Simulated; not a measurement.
# H_N (+3) in a 120-atom cell of Be3N2 (P6_3/mmc), part 2 of 3

One charge state (+3) of a hydrogen on a lattice site in Be3N2 (P6_3/mmc), run in a cell of 120 host atoms with 1 N taken out and 1 H put in.

Plane-wave PAW DFT, PBEsol and r2SCAN; relaxation and single points of a defect supercell at fixed charge in a uniform background.

So far: The structure; Relaxation, PBEsol.

### Step 3. Single point on the relaxed structure

Level of this step: plane-wave PAW DFT, PBEsol; single point of a charged defect supercell on the structure relaxed with PBEsol.

Defect states can disperse in a cell of this size, so the energy is taken again at a 2×2×2 shifted mesh, on the relaxed structure. This run also reports how far each state near the gap is spread, and the spin density at the nuclei.

The sampling is now a 2×2×2 shifted mesh.

Input file qp3_M1.point/input.yaml:

```yaml
crystal:
  checkpoint: "../qp3_M1.relax.run"
  host: checkpoint
total_charge: 3
basis:
  ecutwfc: 420
  xc_grid: 2
hamiltonian:
  xc: pbesol
kpoints:
  mp_grid: { grid: [2, 2, 2], shift: [0.5, 0.5, 0.5] }
magnetization:
  spin_polarized: true
  initial_magnetization: 1
  spin_locking: { lock_magnetization: hard }
scf:
  occupations: { method: fermi_dirac, width: 0.01 }
  max_iter: 100
output:
  forces: true
  eigenvalues: true
  charged_corrections:
    epsilon: [4.54, 4.54, 5.47]
    static_epsilon: [11.71, 11.71, 32.82]
    defect_position: [0.5, 0.5, 0.5]
  eigenstates: { localisation: true }
  populations: true
  efg: {}
checkpoint:
  read: "../qp3_M1.relax.run"
  write: "../qp3_M1.point.run"
  compress: false
  write_wavefunctions: false
  write_every: 100000
```

The run is started by

```console
$ dft run input.yaml --threads 4 --pin off --max-ram 7536MiB --backend cpu --events-out ev --progress --plain --runs-dir out
```

Numbers of over 12 decimals in the logs are rounded to 6 here.

What it wrote:

```text
[...]
crystal.checkpoint: the structure is that of <dir>, a `relax` run, at its step 8: its result, under pbesol at a charge of 3 e; 120 atoms read, 0 with a starting moment; crystal.structure_sha256 for this input is
[...]
Crystal: 120 atoms, lattice volume = 812.349 Å³
Basis set: ecut = 420 eV, 15933 PW (Γ), exchange–correlation on 144×144×144 points (8 copies of the dense FFT grid, shifted against one another)
Bands: 309, of which v1, the nominal top of the filled ones, is band 189 counted from 1 (188 counted from 0)
Symmetry: 1 space group operations
[...]
k-points: 4 of 8 (time reversal used)
[...]
Stability of the state it starts from, as read at its close in the collinear treatment: not read negative (Ritz values of 1 − χ₀K, real part plus size of imaginary part, from 1.2 to 1.5, by its mixing steps under no symmetry); [...]
Starting moments: Σ|m| = 1 μB on 120 of 120 sites; this step starts from the density that it was given
[...]
iter 1 solved again at ethr=3.98e-6 eV; its pass at ethr=3.10e-3 eV (dr2=1.50e-2 eV) is discarded
SCF iter   1: F=—  HF=-24466.482734 eV  |F-HF|=—  |Δ(HF+E_count)|=         —  Δρ=2.10e-3 (↑1.54e-4 ↓2.10e-3)  dr2=1.47e-2  dr2_m=8.54e-3  M=1.000 μB ∫|m|=1.088 μB  β_m=0.30  ethr=3.98e-6  ⟨swp⟩=12.4  Hψ=27423  notcnv=0  defer=80
[...]
spin=Collinear: Kerker preconditioning applied to the charge; magnetization (m = ρ↑ − ρ↓) channel mixes plain (no charge-response kernel on spin).
SCF iter   2: F=—  HF=-24466.483259 eV  |F-HF|=—  |Δ(HF+E_count)|=   5.25e-4  Δρ=1.53e-3 (↑1.31e-4 ↓1.53e-3)  dr2=8.18e-3  dr2_m=4.68e-3  M=1.000 μB ∫|m|=1.088 μB  β_m=0.65  ethr=3.89e-6  ⟨swp⟩=1.4  Hψ=2826  notcnv=0  defer=65
[...]
SCF iter   9: F=-24466.483603 eV  HF=-24466.483603 eV  |F-HF|=2.89e-8  |Δ(HF+E_count)|=   2.41e-8  Δρ=8.51e-7 (↑6.94e-7 ↓8.51e-7)  dr2=3.36e-8  dr2_m=2.50e-10  M=1.000 μB ∫|m|=1.086 μB  ethr=2.65e-11  ⟨swp⟩=19.9  Hψ=14075  notcnv=0
SCF 1 converged in 9 iterations: F = -24466.483603 eV  dr2 = 3.36e-8
[...]
SCF converged after 9 iterations
[...]
Magnetization: 1.0000 μB (189.0000 up, 188.0000 down)
Absolute magnetization: 1.0872 μB (∫|ρ↑−ρ↓|, with the PAW one-centre terms)
[...]
Per-site moments (μB) at R_I (Å): [(-0.00022623, 0.686127), (-0.000179788, 0.685385), (-0.000225369, 0.686170), [... 117 left out ...]
Free energy (F): -24466.483603 eV
[...]
Internal energy: -24466.476688 eV  (E = F + TS)
E sigma→0 (E₀):  -24466.480146 eV
Entropy (-TS):   -0.006915 eV (-0.058 meV/atom)
Fermi energy:    7.578670 (↑ 9.472966, ↓ 7.565333) eV
[...]
--- Forces (eV/Å), atoms counted from 1 ---
  atom   1  Be     0.00137054     0.03231446     0.00209108
  atom   2  Be     0.00221890     0.02967649     0.01293696
  [... 3 atoms left out ...]
  atom   6  Be    -0.00759938    -0.01030344    -0.03443768
  [... 17 atoms left out ...]
  atom  24  N     -0.01531991     0.01259019     0.01877867
  [... 17 atoms left out ...]
  atom  42  Be     0.00652528    -0.00253203     0.00858587
  [... 27 atoms left out ...]
  atom  70  Be    -0.00577332    -0.00616490     0.00378289
  [... 23 atoms left out ...]
  atom  94  Be     0.00506630    -0.00025877    -0.00683055
  atom  95  Be    -0.00931453     0.00118865    -0.00438029
  [... 5 atoms left out ...]
  atom 101  Be    -0.00096189    -0.00322872     0.03346202
  [... 1 atom left out ...]
  atom 103  Be     0.00119758    -0.06612073    -0.00808796
  [... 2 atoms left out ...]
  atom 106  Be     0.00172329     0.07060356     0.00859653
  [... 5 atoms left out ...]
  atom 112  H      0.00561123     0.00311173     0.00232175
  [... 8 atoms left out ...]
  max |Σ_I F_I| component: 9.20e-6 eV/Å
--- PAW observables at the nuclei: V_zz in 10²¹ V/m², potentials from the cell's mean, atoms counted from 1 ---
  [... 10 lines on atoms farther from the defect left out ...]
  atom   6  Be V_zz =    +0.899681   η = 0.3782   by run symmetry: allowed
            electrostatic potential = -243.544522 V   contact ρ = 235.858319 e/Å³   contact ρ_s (e/Å³): all electrons -0.001538, valence -0.001191
  [... 34 lines on atoms farther from the defect left out ...]
  atom  24  N  V_zz =    -1.700292   η = 0.0671   by run symmetry: allowed
[...]
atom  42  Be V_zz =    +0.890877   η = 0.3703   by run symmetry: allowed
[...]
atom  70  Be V_zz =    +0.974341   η = 0.3489   by run symmetry: allowed
[...]
atom  94  Be V_zz =    +0.952242   η = 0.3519   by run symmetry: allowed
[...]
atom  95  Be V_zz =    +1.018526   η = 0.3345   by run symmetry: allowed
[...]
atom 101  Be V_zz =    +1.013642   η = 0.3443   by run symmetry: allowed
[...]
atom 103  Be V_zz =    +1.301437   η = 0.0060   by run symmetry: allowed
[...]
atom 106  Be V_zz =    +1.298835   η = 0.0139   by run symmetry: allowed
[...]
atom 112  H  V_zz =    -0.141557   η = 0.0548   by run symmetry: allowed
[...]
F Makov-Payne    = n/a  (the rows are of the electrons' constant alone; dft place-levels tells what screens the charge)
[...]
--- Band table (eV; the first three rows and the last of 8) ---
[...]
[... further k-points left out ...]
--- Löwdin populations: 120 sites ---
  site symbol       q [e]    m [muB]
     0     Be      0.5168    -0.0007
     1     Be      0.5163    -0.0006
  [... 3 atoms left out ...]
     5     Be      0.5276    -0.0000
  [... 17 atoms left out ...]
    23      N      6.7761     0.0062
  [... 17 atoms left out ...]
    41     Be      0.5274    -0.0001
  [... 27 atoms left out ...]
    69     Be      0.5260    -0.0001
  [... 23 atoms left out ...]
    93     Be      0.5263    -0.0001
    94     Be      0.5253    -0.0000
  [... 5 atoms left out ...]
   100     Be      0.5256     0.0000
  [... 1 atom left out ...]
   102     Be      0.5221    -0.0006
  [... 2 atoms left out ...]
   105     Be      0.5221    -0.0006
  [... 5 atoms left out ...]
   111      H      1.5661     0.0003
  [... 8 atoms left out ...]
  spilling = 0.048538 (of n_electrons = 377.000000)
```

It took 4.2 min on 4 threads of Arm Neoverse V2, shared host; peak memory 5.2 GiB.

Under PBEsol at a 2×2×2 shifted mesh the largest force component on this structure is 0.18 eV/Å, so it isn't at rest in these settings.

States next to the filling edge at the first k-point, on the run's own zero (eigenstates.tsv). The participation number counts the atoms that a state is spread over, of 120; bands count from 0.

| spin | band | energy (eV) | occupation | participation | largest share on | share |
| --- | --- | --- | --- | --- | --- | --- |
| down | 183 | 7.098 | 1.00 | 58.0 | N82 | 0.03 |
| down | 184 | 7.175 | 1.00 | 49.2 | N26 | 0.05 |
| down | 185 | 7.202 | 1.00 | 63.6 | N87 | 0.03 |
| down | 186 | 7.249 | 1.00 | 60.8 | N26 | 0.03 |
| down | 187 | 7.271 | 1.00 | 53.7 | N59 | 0.03 |
| down | 188 | 7.568 | 0.44 | 58.7 | N26 | 0.03 |
| down | 189 | 11.414 | 0.00 | 22.9 | H112 | 0.12 |
| down | 190 | 11.598 | 0.00 | 16.3 | H112 | 0.15 |
| down | 191 | 11.789 | 0.00 | 22.5 | H112 | 0.13 |
| down | 192 | 12.238 | 0.00 | 107.8 | Be13 | 0.01 |
| down | 193 | 12.275 | 0.00 | 85.0 | Be107 | 0.02 |
| up | 183 | 7.075 | 1.00 | 57.8 | N82 | 0.03 |
| up | 184 | 7.132 | 1.00 | 49.5 | N26 | 0.05 |
| up | 185 | 7.165 | 1.00 | 63.4 | N26 | 0.03 |
| up | 186 | 7.218 | 1.00 | 62.2 | N19 | 0.03 |
| up | 187 | 7.231 | 1.00 | 54.6 | N59 | 0.03 |
| up | 188 | 7.524 | 1.00 | 59.3 | N26 | 0.03 |
| up | 189 | 11.408 | 0.00 | 22.8 | H112 | 0.12 |
| up | 190 | 11.592 | 0.00 | 16.3 | H112 | 0.15 |
| up | 191 | 11.783 | 0.00 | 22.4 | H112 | 0.13 |
| up | 192 | 12.234 | 0.00 | 107.8 | Be13 | 0.01 |
| up | 193 | 12.271 | 0.00 | 85.0 | Be107 | 0.02 |

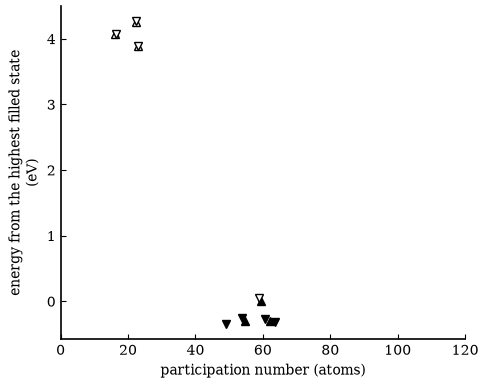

States next to the filling edge at the first k-point: energy against spread. Filled marks are occupied, open marks empty; triangles up and down are the spins.

Löwdin populations of the atoms near the centre, and their excess over far atoms of the same element, which can also hold differences between inequivalent host sites (the log counts sites from 0):

| atom | distance from the centre (Å) | electrons | excess |
| --- | --- | --- | --- |
| H112 | 0.07 | 1.566 | - |
| Be42 | 2.00 | 0.527 | 0.011 |
| Be6 | 2.00 | 0.528 | 0.011 |
| Be94 | 2.03 | 0.526 | 0.010 |
| Be70 | 2.03 | 0.526 | 0.010 |
| Be101 | 2.06 | 0.526 | 0.009 |
| Be95 | 2.06 | 0.525 | 0.009 |
| Be103 | 2.47 | 0.522 | 0.006 |

The atoms' spheres hold 0.73 of the 1 μB, none over 0.03 μB.

Contact couplings A = (2/3) μ0 ge μB gN μN ρs / (2S h), for each element's most abundant magnetic isotope:

| atom | isotope | distance from the centre (Å) | contact spin density (e/Å³) | A (MHz) |
| --- | --- | --- | --- | --- |
| Be44 | 9Be | 6.17 | -0.00857 | 0.8 |
| Be47 | 9Be | 6.17 | -0.00853 | 0.8 |
| Be75 | 9Be | 6.17 | -0.00852 | 0.8 |
| Be16 | 9Be | 5.49 | -0.00851 | 0.8 |
| Be78 | 9Be | 6.18 | -0.00851 | 0.8 |
| Be13 | 9Be | 5.49 | -0.00850 | 0.8 |
| Be76 | 9Be | 5.49 | -0.00823 | 0.8 |
| Be46 | 9Be | 5.49 | -0.00822 | 0.8 |
| Be73 | 9Be | 5.48 | -0.00821 | 0.8 |
| Be43 | 9Be | 5.48 | -0.00820 | 0.8 |

### Step 4. Single point on the relaxed structure, r2SCAN

r2SCAN on the same structure is run to see how far the result rests on the functional, though not on the errors that semilocal functionals share; the sampling changes too, to one point at (¼, ¼, ¼), so differences hold both changes. This run also reports how far each state near the gap is spread, and the spin density at the nuclei.

The sampling is now one point at (¼, ¼, ¼).

qp3_M1.r2scan/input.yaml, as its differences from qp3_M1.point/input.yaml of step 3:

```diff
@@ -5,8 +5,8 @@
 basis:
-  ecutwfc: 420
+  ecutwfc: 500
   xc_grid: 2
 hamiltonian:
-  xc: pbesol
+  xc: r2scan
 kpoints:
-  mp_grid: { grid: [2, 2, 2], shift: [0.5, 0.5, 0.5] }
+  mp_grid: { grid: [1, 1, 1], shift: [0.25, 0.25, 0.25] }
 magnetization:
@@ -29,4 +29,3 @@
 checkpoint:
-  read: "../qp3_M1.relax.run"
-  write: "../qp3_M1.point.run"
+  write: "../qp3_M1.r2scan.run"
   compress: false
```

What it wrote:

```text
[...]
Warning: This run holds its total moment fixed (magnetization.spin_locking.lock_magnetization: hard) and mixes its density by anderson or broyden (scf.mixing.algorithm, typed or taken by auto). [...]
[...]
Crystal: 120 atoms, lattice volume = 812.349 Å³
Basis set: ecut = 500 eV, 20549 PW (Γ), exchange–correlation on 144×144×144 points (8 copies of the dense FFT grid, shifted against one another)
Bands: 309, of which v1, the nominal top of the filled ones, is band 189 counted from 1 (188 counted from 0)
Symmetry: 1 space group operations
[...]
k-points: 1
[...]
Starting moments: Σ|m| = 1 μB on 120 of 120 sites
[...]
atom 112  H  V_zz =    -0.139932   η = 0.1014   by run symmetry: allowed
[...]
--- Band table (eV) ---
[...]
--- Löwdin populations: 120 sites ---
  site symbol       q [e]    m [muB]
     0     Be      0.5007    -0.0010
     1     Be      0.5004    -0.0011
[...]
5     Be      0.5092    -0.0005
[...]
23      N      6.8304     0.0091
[...]
41     Be      0.5103     0.0000
[...]
69     Be      0.5086     0.0001
[...]
93     Be      0.5089    -0.0000
    94     Be      0.5075     0.0001
  [... 5 atoms left out ...]
   100     Be      0.5067    -0.0005
  [... 1 atom left out ...]
   102     Be      0.5039    -0.0008
  [... 2 atoms left out ...]
   105     Be      0.5039    -0.0008
  [... 5 atoms left out ...]
   111      H      1.6063    -0.0003
  [... 8 atoms left out ...]
  spilling = 0.045137 (of n_electrons = 377.000000)
[key lines of the parts left out:]
SCF converged after 14 iterations
Magnetization: 1.0000 μB (189.0000 up, 188.0000 down)
Free energy (F): -24987.439570 eV
Fermi energy:    7.398928 (↑ 9.654263, ↓ 7.296991) eV
```

The job ended after 1.8 min (4 threads; peak memory 3.5 GiB; 7.2 min of CPU time).

Under r2SCAN at one point at (¼, ¼, ¼) the largest force component on this structure is 0.08 eV/Å.

Under r2SCAN at one point at (¼, ¼, ¼), the highest filled state is spin up, spread over 61 of 120 atoms, and the lowest empty one, 0.11 eV above it, is spin down, spread over 59 of 120 atoms.

The atoms' spheres hold 0.76 of the 1 μB, none over 0.03 μB.

Isotropic hyperfine couplings from the contact spin densities (Fermi contact term with core polarisation, no dipolar part), the largest:

| atom | isotope | distance from the centre (Å) | contact spin density (e/Å³) | A (MHz) |
| --- | --- | --- | --- | --- |
| N26 | 14N | 4.09 | 0.0299 | 1.4 |
| N120 | 14N | 4.11 | 0.0288 | 1.4 |
| Be13 | 9Be | 5.49 | -0.0146 | 1.4 |
| Be16 | 9Be | 5.49 | -0.0145 | 1.4 |
| N27 | 14N | 4.96 | 0.0281 | 1.3 |

(Part 2 of 3 ends here.)

[Logs are printed without paths, hosts, clocks, repeated set-up lines and the standing remarks that a program may print on its own settings, such as how far it seeks lower states.]

[Hosts, paths, dates, database ids (printed as entryN), source tags and the programs' standing remarks are cut or masked in the printed files.]

[A defect's name tells the site on which it was built; relaxed atoms can leave that site.]

[For some hosts the program warned that the k-mesh of the response run may be too coarse for force constants and the static dielectric constant; such warnings are not shown here.]
